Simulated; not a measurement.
## C$_{2}$H$_{8}$Si: geometry relaxation

System: C$_{2}$H$_{8}$Si.
Method: RKS PBE0-D4/def2-TZVP.

Figures and captions count atoms from 1; the log counts them from 0 in places.

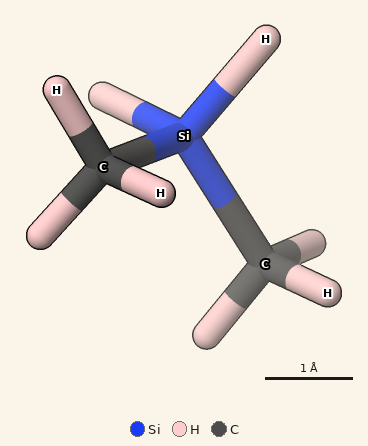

**Figure 1.** The input geometry (stick view, seen at an oblique angle).

**The input**
```yaml
crystal:
  periodic: [false, false, false]
  atoms:
    - {symbol: Si, position_ang: [-0.051454, 0.238077, -0.352483]}
    - {symbol: H, position_ang: [1.421579, 0.293376, -0.603570]}
    - {symbol: C, position_ang: [-0.463313, -1.272554, 0.662796]}
    - {symbol: C, position_ang: [-0.950065, 0.264815, -1.992492]}
    - {symbol: H, position_ang: [-0.396192, 1.474187, 0.414046]}
    - {symbol: H, position_ang: [-1.533118, -1.315702, 0.881997]}
    - {symbol: H, position_ang: [0.082582, -1.247607, 1.608324]}
    - {symbol: H, position_ang: [-0.190524, -2.187057, 0.130216]}
    - {symbol: H, position_ang: [-2.032552, 0.260180, -1.841956]}
    - {symbol: H, position_ang: [-0.693162, 1.156586, -2.568476]}
    - {symbol: H, position_ang: [-0.689747, -0.611142, -2.591967]}
basis:
  gaussian: {orbitals: def2-TZVP}
hamiltonian: {xc: pbe0, dispersion: d4}
relax: {f_tol: 0.005, max_steps: 200}
```

Command:
```bash
dft run in.yaml --threads 8 --pin off --events-out ev --progress --plain --max-ram 19148MiB
```

**Output**
```
Functional definition: PBE0
  name "PBE0"
  cite "Adamo & Barone, J. Chem. Phys. 110, 6158 (1999) doi:10.1063/1.478522"
  cite "Perdew, Burke & Ernzerhof, Phys. Rev. Lett. 77, 3865 (1996) doi:10.1103/PhysRevLett.77.3865"
  parent pbe
  parameter a = 0.25
  parameter kappa = 0.804
  parameter beta = 0.06672455060314922
  exchange = (1 - a)*pbe_x(kappa = kappa, mu = beta*pi^2/3) + a*exact_x
  correlation = pbe_c(beta = beta)
980 factors; their error is unknown
mean field evaluation 1: about -10068.4755 eV, gradient 6.4e1 eV
mean field evaluation 2: about -10065.6462 eV, gradient 6.7e1 eV
mean field evaluation 4: about -10077.5502 eV, gradient 1.3e0 eV
mean field evaluation 8: about -10077.5781 eV, gradient 2.9e-1 eV
mean field evaluation 16: about -10077.5782 eV, gradient 7.4e-5 eV
mean field -10077.57818849 eV, -370.3441675992 hartree, gradient 7.4e-5 eV, S^2 0.000000; 0 other end points of the search recorded, 0 dependent functions left out
the calculation of the forces begins
reference -10077.57821985 eV, -370.3441687516 hartree; 17, 17 occupied and 130, 130 virtual orbitals, 980 factors
relax step   1: F+E_penalty+E_count = -10077.72344781 eV  Δ(F+E_penalty+E_count) = +0.000e0 eV  max|allowed force component| = 2.435e-1 eV/Å  Δτ_max = 0.0000 Å  (25 SCF iters, accepted)
these checks for a lower state are left out or cut short: starts, cluster_reference, orbital_swaps, neighbouring_geometries, increment
980 factors; their error is unknown
mean field -10077.58019364 eV, -370.3442412871 hartree, gradient 5.1e-6 eV, S^2 0.000000; 0 other end points of the search recorded, 0 dependent functions left out
the calculation of the forces begins
reference -10077.58022504 eV, -370.3442424411 hartree; 17, 17 occupied and 130, 130 virtual orbitals, 980 factors
relax step   2: F+E_penalty+E_count = -10077.72558006 eV  Δ(F+E_penalty+E_count) = -2.132e-3 eV  max|allowed force component| = 4.102e-2 eV/Å  Δτ_max = 0.0135 Å  (29 SCF iters, accepted)
these checks for a lower state are left out or cut short: starts, cluster_reference, orbital_swaps, neighbouring_geometries, increment
980 factors; their error is unknown
mean field -10077.58048777 eV, -370.3442520960 hartree, gradient 5.1e-6 eV, S^2 0.000000; 0 other end points of the search recorded, 0 dependent functions left out
the calculation of the forces begins
reference -10077.58051918 eV, -370.3442532505 hartree; 17, 17 occupied and 130, 130 virtual orbitals, 980 factors
relax step   3: F+E_penalty+E_count = -10077.72583288 eV  Δ(F+E_penalty+E_count) = -2.528e-4 eV  max|allowed force component| = 4.923e-3 eV/Å  Δτ_max = 0.0070 Å  (30 SCF iters, accepted)
980 factors; their error is unknown
mean field evaluation 32: about -10077.5805 eV, gradient 1.7e-5 eV
```

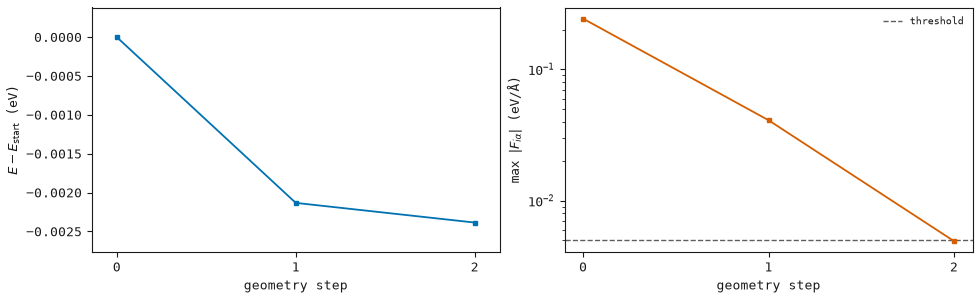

**Figure 2.** Progress of the relaxation, step by step (the first geometry is step 0 here and step 1 in the log).

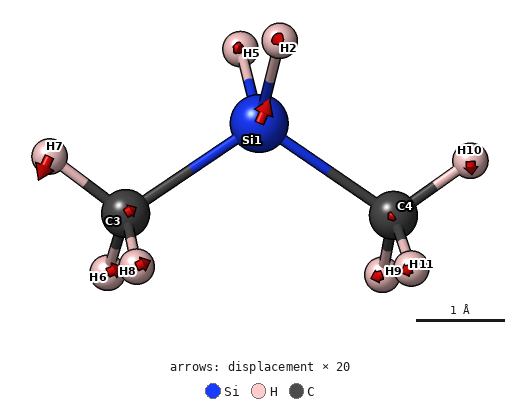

**Figure 3.** The starting structure with the displacements as red arrows, magnified 20 times (ball-and-stick view, seen at a tilt). The two geometries are laid on each other by the best rigid fit. The energy falls by 0.002 eV in 2 geometry steps. The largest force component goes from 0.24 to 0.0049 eV/Å. The largest moves after the best rigid fit, 0.016 Å, are those of Si1 and H7. By element the largest moves are H 0.016 Å, Si 0.016 Å, C 0.008 Å. Distances before and after: Si1–C3 1.866 → 1.872 Å, Si1–H2 1.495 → 1.491 Å. (Atoms are counted from 1 in the order of the input.)

```
mean field -10077.58048777 eV, -370.3442520960 hartree, gradient 1.7e-5 eV, S^2 0.000000; 1 other end points of the search recorded, 0 dependent functions left out
the calculation of the forces begins
reference -10077.58051918 eV, -370.3442532505 hartree; 17, 17 occupied and 130, 130 virtual orbitals, 980 factors
Total energy: -10077.72586429 eV, -370.3495945847 hartree
Atom 0 at    -0.042807     0.251023    -0.353803 Å, force     0.001200    -0.000172     0.002651 eV/Å
Atom 1 at     1.427299     0.291073    -0.601000 Å, force     0.000486     0.002804    -0.001263 eV/Å
Atom 2 at    -0.461912    -1.266609     0.658222 Å, force     0.001941    -0.001487     0.004923 eV/Å
Atom 3 at    -0.951204     0.261392    -1.990321 Å, force    -0.001685    -0.001422    -0.001709 eV/Å
Atom 4 at    -0.397557     1.475763     0.419601 Å, force     0.001154     0.001902    -0.001859 eV/Å
Atom 5 at    -1.532139    -1.308679     0.875143 Å, force    -0.003892     0.001469    -0.001063 eV/Å
Atom 6 at     0.074314    -1.260802     1.610000 Å, force    -0.001354    -0.002030     0.000076 eV/Å
Atom 7 at    -0.189519    -2.180229     0.124062 Å, force     0.000931    -0.001582    -0.003728 eV/Å
Atom 8 at    -2.033242     0.255276    -1.836476 Å, force     0.001117     0.000191     0.001911 eV/Å
Atom 9 at    -0.698879     1.151115    -2.571715 Å, force    -0.000942     0.000132    -0.001754 eV/Å
Atom 10 at    -0.690318    -0.616163    -2.587278 Å, force     0.001043     0.000197     0.001816 eV/Å
Dipole moment:    -0.106808    -0.120954    -0.050579 e Å
```

**Trajectory as extended XYZ (Å, eV, eV/Å), 3 frames, from step=1 to step=3**
```
11
Properties=species:S:1:pos:R:3:forces:R:3 step=1 energy=-10077.72345
Si   -0.0515    0.2381   -0.3525    0.1404   0.2435  -0.0643
H     1.4216    0.2934   -0.6036   -0.0545  -0.0443   0.0213
C    -0.4633   -1.2726    0.6628   -0.0268  -0.0210  -0.0197
C    -0.9501    0.2648   -1.9925   -0.0432  -0.0578  -0.0010
H    -0.3962    1.4742    0.4140   -0.0161  -0.0664   0.0000
H    -1.5331   -1.3157    0.8820    0.0125  -0.0027   0.0282
H     0.0826   -1.2476    1.6083   -0.0237  -0.0530   0.0213
H    -0.1905   -2.1871    0.1302    0.0141  -0.0030   0.0255
H    -2.0326    0.2602   -1.8420   -0.0072   0.0026  -0.0125
H    -0.6932    1.1566   -2.5685    0.0085   0.0012   0.0136
H    -0.6897   -0.6111   -2.5920   -0.0041   0.0009  -0.0124
11
Properties=species:S:1:pos:R:3:forces:R:3 step=2 energy=-10077.72558
Si   -0.0438    0.2492   -0.3538    0.0220   0.0410  -0.0078
H     1.4280    0.2874   -0.6004   -0.0266   0.0087   0.0020
C    -0.4620   -1.2660    0.6575   -0.0041  -0.0208   0.0146
C    -0.9516    0.2608   -1.9901   -0.0042  -0.0012  -0.0080
H    -0.4000    1.4739    0.4218    0.0118  -0.0136  -0.0178
H    -1.5320   -1.3086    0.8753   -0.0018   0.0014   0.0067
H     0.0769   -1.2547    1.6076   -0.0078  -0.0206   0.0103
H    -0.1894   -2.1800    0.1241    0.0054  -0.0046   0.0029
H    -2.0340    0.2554   -1.8382    0.0052   0.0029   0.0059
H    -0.6970    1.1516   -2.5686   -0.0043   0.0041  -0.0129
H    -0.6910   -0.6158   -2.5887    0.0045   0.0027   0.0042
11
Properties=species:S:1:pos:R:3:forces:R:3 step=3 energy=-10077.72583
Si   -0.0428    0.2510   -0.3538    0.0012  -0.0002   0.0027
H     1.4273    0.2911   -0.6010    0.0005   0.0028  -0.0013
C    -0.4619   -1.2666    0.6582    0.0019  -0.0015   0.0049
C    -0.9512    0.2614   -1.9903   -0.0017  -0.0014  -0.0017
H    -0.3976    1.4758    0.4196    0.0012   0.0019  -0.0019
H    -1.5321   -1.3087    0.8751   -0.0039   0.0015  -0.0011
H     0.0743   -1.2608    1.6100   -0.0014  -0.0020   0.0001
H    -0.1895   -2.1802    0.1241    0.0009  -0.0016  -0.0037
H    -2.0332    0.2553   -1.8365    0.0011   0.0002   0.0019
H    -0.6989    1.1511   -2.5717   -0.0009   0.0001  -0.0018
H    -0.6903   -0.6162   -2.5873    0.0010   0.0002   0.0018
```

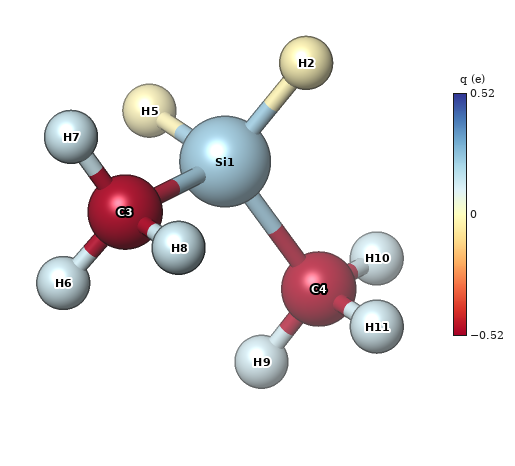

**Figure 4.** Mulliken charges, as the colour of each atom (ball-and-stick view, seen at a tilt; atoms are numbered from 1 in the order of the input; Mulliken charges depend strongly on the basis). By element: Si +0.24, H −0.04 to +0.14 and C −0.50 e.

**Results in brief**

- outcome: converged
- total energy: −10077.7259 eV
- mean-field energy: −10077.5805 eV
- dispersion energy: −0.1453 eV
- SCF solution under orbital rotations: stable
- largest force (length of the vector) at the end: 0.005 eV/Å
- dipole moment: 0.81 D
- hardware: 8 threads of Arm Neoverse V2, 23 GiB of memory available, shared host
- wall time: 2.8 s (CPU time 19 s)
- peak memory: 0.61 GiB
